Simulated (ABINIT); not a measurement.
**Single-point calculation of HfPbO$_{3}$**

HfPbO$_{3}$ (5 atoms in the cell), computed with Kohn-Sham DFT of a periodic cell, PBEsol, PseudoDojo NC SR PBEsol v0.4.1 standard, no spin polarisation (ABINIT 10.8.3).

The structure derives from a Materials Project entry.

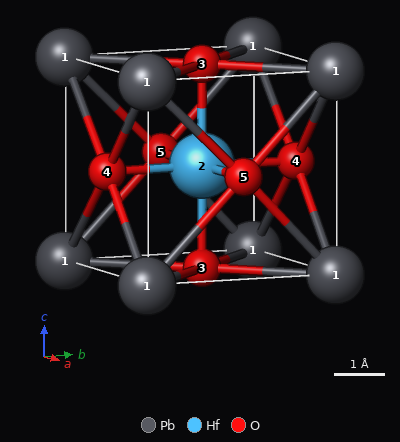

The input geometry (ball-and-stick view of the cell of the calculation, seen slightly off an axis; atoms are numbered from 1 in the order of the input).

### Results in brief

| quantity | value |
| --- | --- |
| outcome | converged |
| space group (tolerance 0.01 Å) | P1 (1) |
| electrons treated | 44 |
| free energy | −4798.1990 eV |
| Fermi energy | 6.066 eV |
| gap on the k-point mesh | 2.62 eV |
| pressure | −5.47 GPa |
| largest force (length of the vector) | 0.729 eV/Å |
| hardware | 1 thread of AMD EPYC (Zen 3), 32 GiB of memory available, shared host |
| wall time | 31 min |
| peak memory | 0.52 GiB |

### Remarks

Spin–orbit coupling is left out, which matters for Hf and Pb. The cell is under a tension of 5.5 GPa at this level, so it is not at its equilibrium volume.

### Input
```
# Pseudopotentials
pp_dirpath "./"
pseudos "Pb.upf, Hf.upf, O.upf"

# Structure
acell 3*1.0 Angstrom
rprim
     4.1554810000     0.0000000000     0.0000000000
     0.0000000000     4.1554810000     0.0000000000
     0.0000000000     0.0000000000     4.1554810000
ntypat 3
znucl 82 72 8
natom 5
typat 1 2 3 3 3
xcart
    -0.0808830264    -0.0100593356    -0.0536812008
     4.0031758199     3.9340718751     3.9116052403
     3.9651686503     3.9493140065    -0.0316307602
     3.9809997358    -0.0070281853     3.8787573083
    -0.0420120574     3.9947262921     3.9329253778
chkprim 0
chksymtnons 0
tolsym 1.0e-6

# Plane-wave basis
ecut 1142.878222 eV

# k points
kptopt 1
ngkpt 7 7 7
nshiftk 1
shiftk 0.0 0.0 0.0

# Exchange and correlation
ixc -116133

# Bands and occupations
nband 27
occopt 3
tsmear 0.05 eV

# SCF cycle
nstep 100
tolvrs 1.0e-10

# Output
iomode 3
prtwf 0
prtden 0
prteig 0
prtebands 0
enunit 2
```

Command:
```bash
abinit run.abi > log 2>&1
```

### What the program printed
```
.Version 10.8.3 of ABINIT
 Symmetries : space group P1 (#  1); Bravais aP (primitive triclinic)
================================================================================
 Values of the parameters that define the memory need of the present run
     intxc =       0    ionmov =       0      iscf =       7    lmnmax =       8
     lnmax =       8     mgfft =      48  mpssoang =       4    mqgrid =    3001
     natom =       5  nloc_mem =       1    nspden =       1   nspinor =       1
    nsppol =       1      nsym =       1    n1xccc =    2501    ntypat =       3
    occopt =       3   xclevel =       2
       mpw =        6321          nfft =      110592          nkpt =         172
================================================================================
================================================================================

--------------------------------------------------------------------------------
------------- Echo of variables that govern the present computation ------------
--------------------------------------------------------------------------------
 -outvars: echo values of preprocessed input variables --------
            acell      1.8897261259E+00  1.8897261259E+00  1.8897261259E+00 Bohr
              amu      2.07200000E+02  1.78490000E+02  1.59994000E+01
          chkprim           0
      chksymtnons           0
             ecut      4.20000000E+01 Hartree
           enunit           2
                       outvar_i_n : Printing only first  50 k-points.
              ixc     -116133
                       outvar_i_n : Printing only first  50 k-points.
         kptrlatt        7    0    0      0    7    0      0    0    7
          kptrlen      5.49690471E+01
            natom           5
            nband          27
            ngfft          48      48      48
             nkpt         172
            nstep         100
             nsym           1
           ntypat           3
                       prtocc : prtvol=0, do not print more k-points.
           occopt           3
           prtden           0
        prtebands           0
           prteig           0
            prtwf           0
            rprim      4.1554810000E+00  0.0000000000E+00  0.0000000000E+00
                       0.0000000000E+00  4.1554810000E+00  0.0000000000E+00
                       0.0000000000E+00  0.0000000000E+00  4.1554810000E+00
          spgroup           1
           tolsym      1.00000000E-06
           tolvrs      1.00000000E-10
           tsmear      1.83746611E-03 Hartree
            typat      1  2  3  3  3
                       outvars : Printing only first  50 k-points.
           xangst     -4.2801454291E-02 -5.3231711527E-03 -2.8406868098E-02
                       2.1183894137E+00  2.0818211809E+00  2.0699323498E+00
                       2.0982768857E+00  2.0898869695E+00 -1.6738277450E-02
                       2.1066543354E+00 -3.7191554922E-03  2.0525499728E+00
                      -2.2231823344E-02  2.1139181161E+00  2.0812144807E+00
            xcart     -8.0883026400E-02 -1.0059335600E-02 -5.3681200800E-02
                       4.0031758199E+00  3.9340718751E+00  3.9116052403E+00
                       3.9651686503E+00  3.9493140065E+00 -3.1630760200E-02
                       3.9809997358E+00 -7.0281853000E-03  3.8787573083E+00
                      -4.2012057400E-02  3.9947262921E+00  3.9329253778E+00
             xred     -1.0299999998E-02 -1.2809999980E-03 -6.8359999957E-03
                       5.0978199965E-01  5.0098199966E-01  4.9812099967E-01
                       5.0494199966E-01  5.0292299965E-01 -4.0279999957E-03
                       5.0695799966E-01 -8.9499999934E-04  4.9393799966E-01
                      -5.3499999986E-03  5.0870599965E-01  5.0083599966E-01
            znucl       82.00000   72.00000    8.00000

================================================================================

 chkinp: Checking input parameters for consistency.

================================================================================
== DATASET  1 ==================================================================

--- !DatasetInfo
iteration_state: {dtset: 1, }
dimensions: {natom: 5, nkpt: 172, mband: 27, nsppol: 1, nspinor: 1, nspden: 1, mpw: 6321, }
cutoff_energies: {ecut:  42.0, pawecutdg:  -1.0, }
electrons: {nelect:   4.40000000E+01, charge:   0.00000000E+00, occopt:   3.00000000E+00, tsmear:   1.83746611E-03, }
meta: {optdriver: 0, ionmov: 0, optcell: 0, iscf: 7, paral_kgb: 0, }
...

 Real(R)+Recip(G) space primitive vectors, cartesian coordinates (Bohr,Bohr^-1):
 R(1)=  7.8527210  0.0000000  0.0000000  G(1)=  0.1273444  0.0000000  0.0000000
 R(2)=  0.0000000  7.8527210  0.0000000  G(2)=  0.0000000  0.1273444  0.0000000
 R(3)=  0.0000000  0.0000000  7.8527210  G(3)=  0.0000000  0.0000000  0.1273444
 Unit cell volume ucvol=  4.8423983E+02 bohr^3
 Angles (23,13,12)=  9.00000000E+01  9.00000000E+01  9.00000000E+01 degrees

 getcut: wavevector=  0.0000  0.0000  0.0000  ngfft=  48  48  48
         ecut(hartree)=     42.000   => boxcut(ratio)=   2.09523

--- Pseudopotential description ------------------------------------------------
- pspini: atom type   1  psp file is ./Pb.upf
12 -116133 2 -1 1678                          pspcod,pspxc,lmax,lloc,mmax
     nproj     2     2     2     0

- pspini: atom type   2  psp file is ./Hf.upf
12 -116133 3 -1 1656                          pspcod,pspxc,lmax,lloc,mmax
     nproj     2     2     2     2

- pspini: atom type   3  psp file is ./O.upf
12 -116133 2 -1 936                           pspcod,pspxc,lmax,lloc,mmax
     nproj     2     2     1     0

   3.74021381E+03                                ecore*ucvol(ha*bohr**3)
--------------------------------------------------------------------------------

================================================================================

--- !BeginCycle
iteration_state: {dtset: 1, }
solver: {iscf: 7, nstep: 100, nline: 4, wfoptalg: 0, }
tolerances: {tolvrs: 1.00E-10, }
...

     iter   Etot(hartree)      deltaE(h)  residm     vres2
 ETOT  1  -175.68076892987    -1.757E+02 2.196E-01 1.767E+03
 ETOT  2  -175.70340923157    -2.264E-02 9.168E-02 1.924E+03
 ETOT  3  -176.29982369669    -5.964E-01 1.248E-02 1.450E+02
 ETOT  4  -176.33019429257    -3.037E-02 1.046E-02 1.964E+00
 ETOT  5  -176.33049717099    -3.029E-04 3.788E-03 3.403E-01
 ETOT  6  -176.33051239022    -1.522E-05 2.023E-03 2.542E-01
 ETOT  7  -176.33056195519    -4.956E-05 2.244E-03 1.780E-03
 ETOT  8  -176.33056227113    -3.159E-07 1.097E-03 4.404E-04
 ETOT  9  -176.33056234168    -7.055E-08 1.679E-03 9.788E-05
 ETOT 10  -176.33056235919    -1.752E-08 6.677E-04 1.136E-05
 ETOT 11  -176.33056236117    -1.977E-09 8.737E-04 9.847E-07
 ETOT 12  -176.33056236134    -1.691E-10 4.770E-04 5.376E-08
 ETOT 13  -176.33056236134    -3.467E-12 5.608E-04 2.075E-09
 ETOT 14  -176.33056236134    -6.253E-13 3.122E-04 1.721E-10
 ETOT 15  -176.33056236134    -5.684E-13 3.495E-04 6.493E-12

 At SCF step   15       vres2   =  6.49E-12 < tolvrs=  1.00E-10 =>converged.

 Cartesian components of stress tensor (hartree/bohr^3)
  sigma(1 1)=  1.71996528E-04  sigma(3 2)=  3.42188333E-07
  sigma(2 2)=  1.92308027E-04  sigma(3 1)= -2.65379080E-07
  sigma(3 3)=  1.93147011E-04  sigma(2 1)=  8.33453352E-07

--- !ResultsGS
iteration_state: {dtset: 1, }
comment   : Summary of ground state results
lattice_vectors:
- [  7.8527210,   0.0000000,   0.0000000, ]
- [  0.0000000,   7.8527210,   0.0000000, ]
- [  0.0000000,   0.0000000,   7.8527210, ]
lattice_lengths: [   7.85272,    7.85272,    7.85272, ]
lattice_angles: [ 90.000,  90.000,  90.000, ] # degrees, (23, 13, 12)
lattice_volume:   4.8423983E+02
convergence: {deltae: -5.684E-13, res2:  6.493E-12, residm:  3.495E-04, diffor: null, }
etotal    :  -1.76330562E+02
entropy   :   0.00000000E+00
fermie    :   2.22915987E-01
cartesian_stress_tensor: # hartree/bohr^3
- [  1.71996528E-04,   8.33453352E-07,  -2.65379080E-07, ]
- [  8.33453352E-07,   1.92308027E-04,   3.42188333E-07, ]
- [ -2.65379080E-07,   3.42188333E-07,   1.93147011E-04, ]
pressure_GPa:  -5.4669E+00
xred      :
- [ -1.0300E-02,  -1.2810E-03,  -6.8360E-03, Pb]
- [  5.0978E-01,   5.0098E-01,   4.9812E-01, Hf]
- [  5.0494E-01,   5.0292E-01,  -4.0280E-03,  O]
- [  5.0696E-01,  -8.9500E-04,   4.9394E-01,  O]
- [ -5.3500E-03,   5.0871E-01,   5.0084E-01,  O]
cartesian_forces: # hartree/bohr
- [ -9.73964445E-04,  -1.70993254E-03,  -2.02157875E-04, ]
- [ -1.19752479E-02,  -1.30911451E-03,  -2.07473164E-03, ]
- [ -4.97731073E-04,  -5.90664948E-04,   1.74602248E-03, ]
- [ -6.83989374E-04,   4.68033680E-03,   5.71054085E-04, ]
- [  1.41309328E-02,  -1.07062480E-03,  -4.01870473E-05, ]
force_length_stats: {min:   1.90924483E-03, max:   1.41714895E-02, mean:   7.00945929E-03, }
...

 Integrated electronic density in atomic spheres:
 ------------------------------------------------
 Atom  Sphere_radius  Integrated_density
    1        2.00000         10.02501066
    2        2.00000          8.36550342
    3        2.00000          6.18652317
    4        2.00000          6.18714608
    5        2.00000          6.19348522
================================================================================

 ----iterations are completed or convergence reached----

 Mean square residual over all n,k,spin=   56.728E-08; max=  34.946E-05
 reduced coordinates (array xred) for    5 atoms
      -0.010299999998     -0.001280999998     -0.006835999996
       0.509781999651      0.500981999664      0.498120999666
       0.504941999663      0.502922999653     -0.004027999996
       0.506957999656     -0.000894999999      0.493937999664
      -0.005349999999      0.508705999652      0.500835999660
 rms dE/dt=  3.9551E-02; max dE/dt=  9.4058E-02; dE/dt below (all hartree)
    1       0.007667575728      0.013449633982      0.001548017416
    2       0.094057585450      0.010302121793      0.016252816803
    3       0.003927847926      0.004660337820     -0.013750499407
    4       0.005390482397     -0.036731368337     -0.004523800384
    5      -0.110946968160      0.008429328619      0.000276105695

 cartesian coordinates (angstrom) at end:
    1     -0.04280145429071    -0.00532317115273    -0.02840686809800
    2      2.11838941369187     2.08182118094502     2.06993234981125
    3      2.09827688570227     2.08988696952202    -0.01673827745002
    4      2.10665433536705    -0.00371915549224     2.05254997278335
    5     -0.02223182334415     2.11391811614025     2.08121448070191

 cartesian forces (hartree/bohr) at end:
    1     -0.00097396444474    -0.00170993254278    -0.00020215787484
    2     -0.01197524789752    -0.00130911450980    -0.00207473164458
    3     -0.00049773107333    -0.00059066494762     0.00174602248213
    4     -0.00068398937406     0.00468033679777     0.00057105408456
    5      0.01413093278965    -0.00107062479758    -0.00004018704727
 frms,max,avg= 5.0366260E-03 1.4130933E-02  -2.458E-06 -2.803E-06  5.027E-06 h/b

 cartesian forces (eV/Angstrom) at end:
    1     -0.05008326543115    -0.08792826665424    -0.01039537588809
    2     -0.61579200584945    -0.06731737470284    -0.10668699069526
    3     -0.02559436085537    -0.03037321281278     0.08978408595238
    4     -0.03517214776969     0.24067259478996     0.02936478168894
    5      0.72664177990566    -0.05505374062009    -0.00206650105798
 frms,max,avg= 2.5899372E-01 7.2664178E-01  -1.264E-04 -1.441E-04  2.585E-04 e/A
 length scales=  1.889726125908  1.889726125908  1.889726125908 bohr
              =  1.000000000000  1.000000000000  1.000000000000 angstroms
 Fermi (or HOMO) energy (hartree) =   0.22292   Average Vxc (hartree)=  -0.42359
 Eigenvalues (hartree) for nkpt= 172  k points:
 kpt#   1, nband= 27, wtk=  0.00292, kpt=  0.0000  0.0000  0.0000 (reduced coord)
  -2.02252   -0.87572   -0.87514   -0.87514   -0.44552   -0.42060   -0.42046   -0.39595
  -0.39593   -0.39591   -0.39005   -0.38992   -0.05148    0.07747    0.07759    0.07821
   0.14064    0.14072    0.14144    0.15924    0.15941    0.15955    0.33035    0.33142
   0.33162    0.41209    0.41248
      occupation numbers for kpt#   1
   2.00000    2.00000    2.00000    2.00000    2.00000    2.00000    2.00000    2.00000
   2.00000    2.00000    2.00000    2.00000    2.00000    2.00000    2.00000    2.00000
   2.00000    2.00000    2.00000    2.00000    2.00000    2.00000    0.00000    0.00000
   0.00000    0.00000    0.00000
 prteigrs : prtvol=0 or 1, do not print more k-points.

 Fermi (or HOMO) energy (eV) =   6.06585   Average Vxc (eV)= -11.52645
 Eigenvalues (   eV  ) for nkpt= 172  k points:
 kpt#   1, nband= 27, wtk=  0.00292, kpt=  0.0000  0.0000  0.0000 (reduced coord)
 -55.03563  -23.82943  -23.81386  -23.81380  -12.12313  -11.44503  -11.44125  -10.77432
 -10.77368  -10.77317  -10.61387  -10.61013   -1.40078    2.10817    2.11122    2.12817
   3.82705    3.82929    3.84883    4.33308    4.33779    4.34154    8.98942    9.01831
   9.02376   11.21352   11.22415
 prteigrs : prtvol=0 or 1, do not print more k-points.

--- !EnergyTerms
iteration_state     : {dtset: 1, }
comment             : Components of total free energy in Hartree
kinetic             :  8.19864277907737E+01
hartree             :  3.07628099647031E+01
xc                  : -4.63457720616212E+01
Ewald energy        : -1.27345768003518E+02
psp_core            :  7.72388723787686E+00
local_psp           : -1.03625318157218E+02
non_local_psp       : -1.94868291323387E+01
internal            : -1.76330562361342E+02
'-kT*entropy'       : -6.18744618179480E-14
total_energy        : -1.76330562361342E+02
total_energy_eV     : -4.79819903938552E+03
band_energy         : -1.39947528544993E+01
...

 Cartesian components of stress tensor (hartree/bohr^3)
  sigma(1 1)=  1.71996528E-04  sigma(3 2)=  3.42188333E-07
  sigma(2 2)=  1.92308027E-04  sigma(3 1)= -2.65379080E-07
  sigma(3 3)=  1.93147011E-04  sigma(2 1)=  8.33453352E-07

-Cartesian components of stress tensor (GPa)         [Pressure= -5.4669E+00 GPa]
- sigma(1 1)=  5.06031256E+00  sigma(3 2)=  1.00675283E-02
- sigma(2 2)=  5.65789748E+00  sigma(3 1)= -7.80772210E-03
- sigma(3 3)=  5.68258126E+00  sigma(2 1)=  2.45210442E-02

== END DATASET(S) ==============================================================
================================================================================

 -outvars: echo values of variables after computation  --------
            acell      1.8897261259E+00  1.8897261259E+00  1.8897261259E+00 Bohr
           etotal     -1.7633056236E+02
            fcart     -9.7396444474E-04 -1.7099325428E-03 -2.0215787484E-04
                      -1.1975247898E-02 -1.3091145098E-03 -2.0747316446E-03
                      -4.9773107333E-04 -5.9066494762E-04  1.7460224821E-03
                      -6.8398937406E-04  4.6803367978E-03  5.7105408456E-04
                       1.4130932790E-02 -1.0706247976E-03 -4.0187047274E-05
            rprim      4.1554810000E+00  0.0000000000E+00  0.0000000000E+00
                       0.0000000000E+00  4.1554810000E+00  0.0000000000E+00
                       0.0000000000E+00  0.0000000000E+00  4.1554810000E+00
           strten      1.7199652784E-04  1.9230802672E-04  1.9314701117E-04
                       3.4218833290E-07 -2.6537908005E-07  8.3345335153E-07
           xangst     -4.2801454291E-02 -5.3231711527E-03 -2.8406868098E-02
                       2.1183894137E+00  2.0818211809E+00  2.0699323498E+00
                       2.0982768857E+00  2.0898869695E+00 -1.6738277450E-02
                       2.1066543354E+00 -3.7191554922E-03  2.0525499728E+00
                      -2.2231823344E-02  2.1139181161E+00  2.0812144807E+00
             xred     -1.0299999998E-02 -1.2809999980E-03 -6.8359999957E-03
                       5.0978199965E-01  5.0098199966E-01  4.9812099967E-01
                       5.0494199966E-01  5.0292299965E-01 -4.0279999957E-03
                       5.0695799966E-01 -8.9499999934E-04  4.9393799966E-01
                      -5.3499999986E-03  5.0870599965E-01  5.0083599966E-01
 Calculation completed.
```

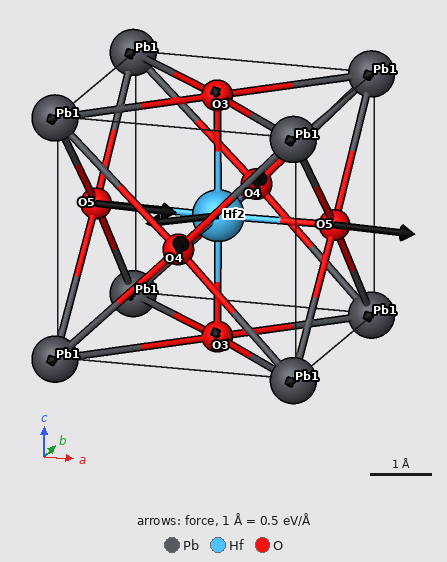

Forces on the atoms as black arrows (ball-and-stick view of the cell of the calculation, seen slightly off an axis; atoms are numbered from 1 in the order of the input). The largest act on O5 (0.73 eV/Å); Hf2 (0.63 eV/Å); O4 (0.24 eV/Å). The geometry is not a stationary point of this energy.
